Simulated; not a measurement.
**Molecular dynamics of CH3NOSSi (part 1 of 2)**

CH3NOSSi, SMILES N=C1S[SiH]1O, computed with RKS revPBE/def2-SVP.

The geometry comes from this level: PBE0-D4/def2-TZVP.

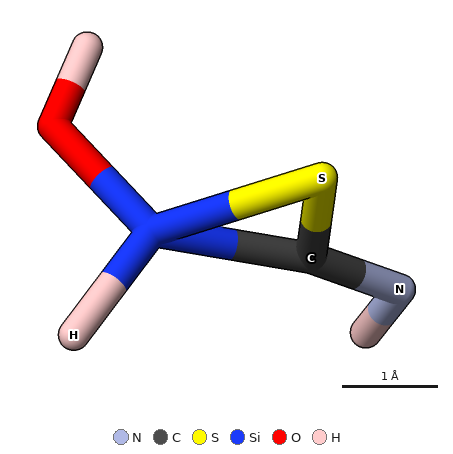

The starting structure (stick view, seen at a tilt).

## Input
```yaml
crystal:
  periodic: [false, false, false]
  atoms:
    - {symbol: N, position_ang: [0.190863, 1.673758, 1.393294]}
    - {symbol: C, position_ang: [0.219834, 0.565647, 0.811552]}
    - {symbol: S, position_ang: [-0.007878, -1.092762, 1.554459]}
    - {symbol: Si, position_ang: [0.323030, -0.715292, -0.484637]}
    - {symbol: O, position_ang: [-0.831642, -0.972784, -1.603435]}
    - {symbol: H, position_ang: [0.347304, 2.431877, 0.729125]}
    - {symbol: H, position_ang: [1.597601, -1.091483, -1.118195]}
    - {symbol: H, position_ang: [-1.746812, -0.855962, -1.337863]}
basis:
  gaussian: {orbitals: def2-SVP}
hamiltonian: {xc: {name: revPBE}}
md: {timestep: 1 fs, n_steps: 20, ensemble: nvt_langevin, temperature: 1500, initial_velocities: maxwell_boltzmann, friction: 0.01, seed: 357}
```

Run as:
```bash
dft run in.yaml --threads 2 --pin off --events-out ev --progress --plain --max-ram 4352MiB
```

## The program's output
```
Functional definition: revPBE
  name "revPBE"
  cite "Zhang & Yang, Phys. Rev. Lett. 80, 890 (1998) doi:10.1103/PhysRevLett.80.890"
  cite "Perdew, Burke & Ernzerhof, Phys. Rev. Lett. 77, 3865 (1996) doi:10.1103/PhysRevLett.77.3865"
  parameter kappa = 1.245
  parameter beta = 0.06672455060314922
  exchange = pbe_x(kappa = kappa, mu = beta*pi^2/3)
  correlation = pbe_c(beta = beta)
1048 factors; their error is unknown
mean field evaluation 1: about -23307.9882 eV, gradient 8.1e1 eV
mean field evaluation 2: about -23180.3752 eV, gradient 1.9e2 eV
mean field evaluation 4: about -23320.5799 eV, gradient 2.6e1 eV
mean field evaluation 8: about -23321.9652 eV, gradient 3.3e-1 eV
mean field evaluation 16: about -23321.8906 eV, gradient 1.6e-3 eV
mean field -23321.89058548 eV, -857.0636708712 hartree, gradient 4.8e-5 eV, S^2 0.000000; 0 other end points of the search recorded, 0 dependent functions left out
the calculation of the forces begins
reference -23321.89062295 eV, -857.0636722481 hartree; 27, 27 occupied and 66, 66 virtual orbitals, 1048 factors
md step     0: t =     0.00 fs  T =  1312.5 K  F+E_penalty+E_count = -23321.89058548 eV  E_kin = 1.357230 eV  (31 SCF iters)
these checks for a lower state are left out or cut short: starts, cluster_reference, orbital_swaps, neighbouring_geometries, increment
1048 factors; their error is unknown
mean field -23321.82836944 eV, -857.0613844740 hartree, gradient 1.5e-5 eV, S^2 0.000000; 0 other end points of the search recorded, 0 dependent functions left out
[... from here on the field's lines of each further geometry are left out, up to the last ...]
md step     1: t =     1.00 fs  T =  1294.8 K  F+E_penalty+E_count = -23321.82836944 eV  E_kin = 1.338934 eV  (30 SCF iters)
md step     2: t =     2.00 fs  T =  1240.6 K  F+E_penalty+E_count = -23321.65383621 eV  E_kin = 1.282841 eV  (31 SCF iters)
md step     3: t =     3.00 fs  T =  1113.7 K  F+E_penalty+E_count = -23321.54370362 eV  E_kin = 1.151678 eV  (31 SCF iters)
md step     4: t =     4.00 fs  T =  1175.2 K  F+E_penalty+E_count = -23321.53567528 eV  E_kin = 1.215295 eV  (31 SCF iters)
md step     5: t =     5.00 fs  T =  1150.0 K  F+E_penalty+E_count = -23321.53628219 eV  E_kin = 1.189190 eV  (31 SCF iters)
md step     6: t =     6.00 fs  T =  1262.1 K  F+E_penalty+E_count = -23321.43889721 eV  E_kin = 1.305160 eV  (32 SCF iters)
md step     7: t =     7.00 fs  T =  1122.1 K  F+E_penalty+E_count = -23321.30590352 eV  E_kin = 1.160393 eV  (32 SCF iters)
md step     8: t =     8.00 fs  T =  1015.5 K  F+E_penalty+E_count = -23321.26971434 eV  E_kin = 1.050106 eV  (31 SCF iters)
md step     9: t =     9.00 fs  T =   961.5 K  F+E_penalty+E_count = -23321.26853718 eV  E_kin = 0.994221 eV  (32 SCF iters)
md step    10: t =    10.00 fs  T =   969.3 K  F+E_penalty+E_count = -23321.29132001 eV  E_kin = 1.002353 eV  (33 SCF iters)
md step    11: t =    11.00 fs  T =  1088.6 K  F+E_penalty+E_count = -23321.27201249 eV  E_kin = 1.125702 eV  (34 SCF iters)
md step    12: t =    12.00 fs  T =  1116.0 K  F+E_penalty+E_count = -23321.21580998 eV  E_kin = 1.154036 eV  (33 SCF iters)
md step    13: t =    13.00 fs  T =  1034.6 K  F+E_penalty+E_count = -23321.18874551 eV  E_kin = 1.069886 eV  (34 SCF iters)
md step    14: t =    14.00 fs  T =   993.9 K  F+E_penalty+E_count = -23321.17418027 eV  E_kin = 1.027737 eV  (32 SCF iters)
md step    15: t =    15.00 fs  T =   975.5 K  F+E_penalty+E_count = -23321.07440867 eV  E_kin = 1.008779 eV  (31 SCF iters)
md step    16: t =    16.00 fs  T =   953.8 K  F+E_penalty+E_count = -23320.95547613 eV  E_kin = 0.986313 eV  (32 SCF iters)
md step    17: t =    17.00 fs  T =  1025.6 K  F+E_penalty+E_count = -23321.02625671 eV  E_kin = 1.060535 eV  (31 SCF iters)
md step    18: t =    18.00 fs  T =  1098.3 K  F+E_penalty+E_count = -23320.99263661 eV  E_kin = 1.135687 eV  (31 SCF iters)
md step    19: t =    19.00 fs  T =   932.7 K  F+E_penalty+E_count = -23320.82876362 eV  E_kin = 0.964473 eV  (31 SCF iters)
the calculation of the forces begins
reference -23320.77487013 eV, -857.0226690882 hartree; 27, 27 occupied and 66, 66 virtual orbitals, 1048 factors
1048 factors; their error is unknown
mean field evaluation 192: about -23320.8487 eV, gradient 3.2e-1 eV
mean field -23320.77483237 eV, -857.0226677005 hartree, gradient 2.2e-5 eV, S^2 0.000000; 1 other end points of the search recorded, 0 dependent functions left out
the calculation of the forces begins
reference -23320.77487013 eV, -857.0226690882 hartree; 27, 27 occupied and 66, 66 virtual orbitals, 1048 factors
md step    20: t =    20.00 fs  T =   871.3 K  F+E_penalty+E_count = -23320.77483237 eV  E_kin = 0.900989 eV  (31 SCF iters)
```

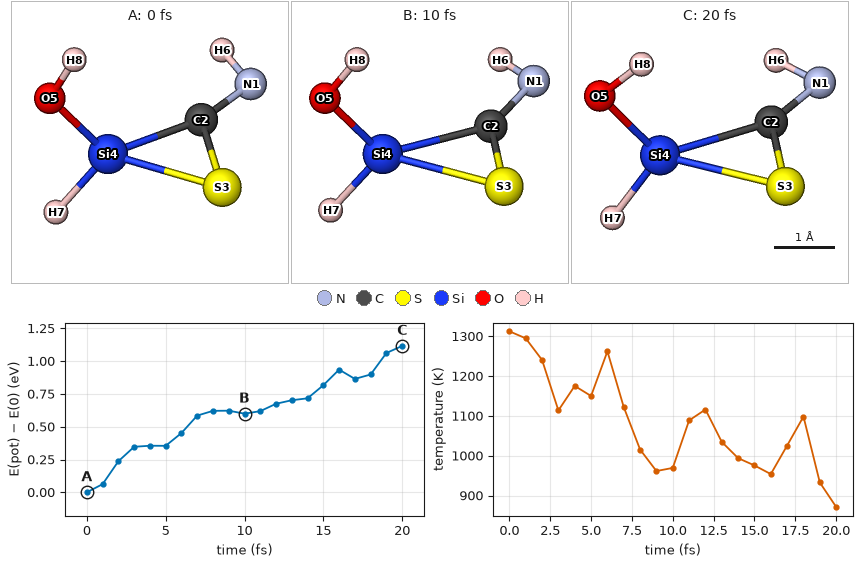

Frames of the molecular dynamics (ball-and-stick, seen at a tilt) above the curves, on which the letters mark them. The trajectory kept here has 21 frames over 20 fs. The temperature starts at 1312 K, ranges from 871 to 1312 K and averages 1005 K over the second half. The potential energy ends 1.116 eV above its first value. After an unweighted best fit of the last frame on the first, the root-mean-square displacement is 0.17 Å.

```
Total energy: -23320.77487013 eV, -857.0226690882 hartree
Atom 0 at     0.225906     1.634282     1.696639 Å, force    -0.073038    -0.097609     1.032088 eV/Å
Atom 1 at     0.297139     0.564869     1.046160 Å, force    -0.562418    -3.835392    -2.245108 eV/Å
Atom 2 at    -0.087228    -1.173204     1.503912 Å, force     0.212118    -0.006966    -0.753993 eV/Å
Atom 3 at     0.372206    -0.681782    -0.655403 Å, force    -0.741739     1.336331     1.764260 eV/Å
Atom 4 at    -0.880426    -0.838081    -1.871242 Å, force    -2.150804     0.088300     3.149465 eV/Å
Atom 5 at     0.501882     2.171257     0.904741 Å, force     0.498703     2.643637    -0.855750 eV/Å
Atom 6 at     1.754372    -1.026893    -1.198040 Å, force    -0.616552    -0.081421    -0.037084 eV/Å
Atom 7 at    -1.840279    -0.818206    -1.312449 Å, force     3.433729    -0.046879    -2.053878 eV/Å
Dipole moment:    -0.063450    -0.094356    -0.492151 e Å
```

## Trajectory as extended XYZ (Å, eV, eV/Å), 21 frames, from step=0 to step=20
```
8
Properties=species:S:1:pos:R:3:forces:R:3 step=0 time_fs=0.0 energy=-23321.89059 temperature=1312.5
N     0.1909    1.6738    1.3933   -0.1295   0.9073   1.0965
C     0.2198    0.5656    0.8116    0.1044  -0.3660  -0.5099
S    -0.0079   -1.0928    1.5545   -0.1898  -0.7843   1.0056
Si    0.3230   -0.7153   -0.4846    0.8440   0.1799   0.0672
O    -0.8316   -0.9728   -1.6034   -0.3587  -0.3895  -1.2333
H     0.3473    2.4319    0.7291    0.1019   0.4838  -0.4120
H     1.5976   -1.0915   -1.1182    0.2896  -0.1226  -0.1815
H    -1.7468   -0.8560   -1.3379   -0.6619   0.0915   0.1674
8
Properties=species:S:1:pos:R:3:forces:R:3 step=1 time_fs=1.0 energy=-23321.82837 temperature=1294.8
N     0.1922    1.6769    1.4037    0.1118   1.6254   0.3416
C     0.2215    0.5523    0.8406    0.1641   0.1739  -0.9788
S    -0.0108   -1.0933    1.5542   -0.2106  -0.9179   1.0622
Si    0.3218   -0.7141   -0.4960    0.7302   0.6163   0.7860
O    -0.8242   -0.9677   -1.6120   -2.8323  -0.1756  -0.8975
H     0.3737    2.4802    0.7365   -0.1728  -0.8720   0.4130
H     1.5845   -1.0659   -1.1254    0.6064  -0.2600  -0.3205
H    -1.7916   -0.8394   -1.3457    1.6033  -0.1902  -0.4060
8
Properties=species:S:1:pos:R:3:forces:R:3 step=2 time_fs=2.0 energy=-23321.65384 temperature=1240.6
N     0.1940    1.6815    1.4150    0.3224   1.8559  -0.1769
C     0.2245    0.5389    0.8678    0.2158   0.9249  -1.3303
S    -0.0144   -1.0927    1.5538   -0.2361  -1.0920   1.1089
Si    0.3210   -0.7115   -0.5074    0.6976   0.9469   1.3641
O    -0.8189   -0.9599   -1.6217   -3.9830  -0.0826  -0.8322
H     0.4021    2.5246    0.7462   -0.4115  -1.8617   0.9128
H     1.5764   -1.0376   -1.1388    0.8243  -0.3608  -0.4058
H    -1.8151   -0.8214   -1.3521    2.5705  -0.3305  -0.6405
8
Properties=species:S:1:pos:R:3:forces:R:3 step=3 time_fs=3.0 energy=-23321.54370 temperature=1113.7
N     0.1957    1.6854    1.4263    0.4634   1.6974  -0.4012
C     0.2273    0.5256    0.8944    0.2660   1.6401  -1.6545
S    -0.0174   -1.0925    1.5533   -0.2676  -1.3044   1.1412
Si    0.3208   -0.7077   -0.5194    0.9174   1.1563   1.7626
O    -0.8165   -0.9506   -1.6304   -4.1036  -0.0990  -0.9366
H     0.4290    2.5493    0.7578   -0.5739  -2.3602   1.1015
H     1.5816   -1.0109   -1.1577    0.7709  -0.3846  -0.3620
H    -1.8105   -0.8065   -1.3595    2.5273  -0.3457  -0.6509
8
Properties=species:S:1:pos:R:3:forces:R:3 step=4 time_fs=4.0 energy=-23321.53567 temperature=1175.2
N     0.1963    1.6887    1.4384    0.5237   1.2982  -0.3783
C     0.2292    0.5142    0.9215    0.3192   2.2355  -1.9954
S    -0.0198   -1.0938    1.5521   -0.3042  -1.5286   1.1737
Si    0.3226   -0.7045   -0.5309    1.2879   1.2786   1.9110
O    -0.8178   -0.9421   -1.6391   -3.1770  -0.2236  -1.1262
H     0.4501    2.5565    0.7781   -0.6524  -2.4864   1.0595
H     1.6025   -0.9877   -1.1787    0.4517  -0.3490  -0.1978
H    -1.7810   -0.7983   -1.3676    1.5512  -0.2246  -0.4465
8
Properties=species:S:1:pos:R:3:forces:R:3 step=5 time_fs=5.0 energy=-23321.53628 temperature=1150.0
N     0.1967    1.6929    1.4511    0.5100   0.5773  -0.2111
C     0.2318    0.5048    0.9468    0.3542   2.7914  -2.2524
S    -0.0224   -1.0964    1.5500   -0.3440  -1.7291   1.1972
Si    0.3248   -0.7028   -0.5413    1.6248   1.3562   1.8589
O    -0.8220   -0.9335   -1.6503   -1.0862  -0.4802  -1.4780
H     0.4678    2.5461    0.8038   -0.6439  -2.2678   0.8263
H     1.6306   -0.9655   -1.1996    0.0411  -0.3050   0.0014
H    -1.7381   -0.7988   -1.3793   -0.4560   0.0573   0.0576
8
Properties=species:S:1:pos:R:3:forces:R:3 step=6 time_fs=6.0 energy=-23321.43890 temperature=1262.1
N     0.1966    1.6981    1.4647    0.3477  -0.6880   0.2006
C     0.2346    0.4963    0.9702    0.3607   3.3460  -2.3762
S    -0.0254   -1.0999    1.5477   -0.3829  -1.8952   1.1931
Si    0.3266   -0.7006   -0.5511    1.9304   1.3935   1.7157
O    -0.8282   -0.9246   -1.6630    1.9710  -0.8330  -2.1002
H     0.4810    2.5123    0.8330   -0.4653  -1.5114   0.2698
H     1.6634   -0.9478   -1.2178   -0.4053  -0.2602   0.2027
H    -1.6948   -0.8023   -1.3918   -3.3562   0.4483   0.8946
```

The run behind this (8 atoms in its input) needed 33 s (wall time) on 2 threads of Arm Neoverse V1. The host was shared, so the time is rough. The program was a development build.
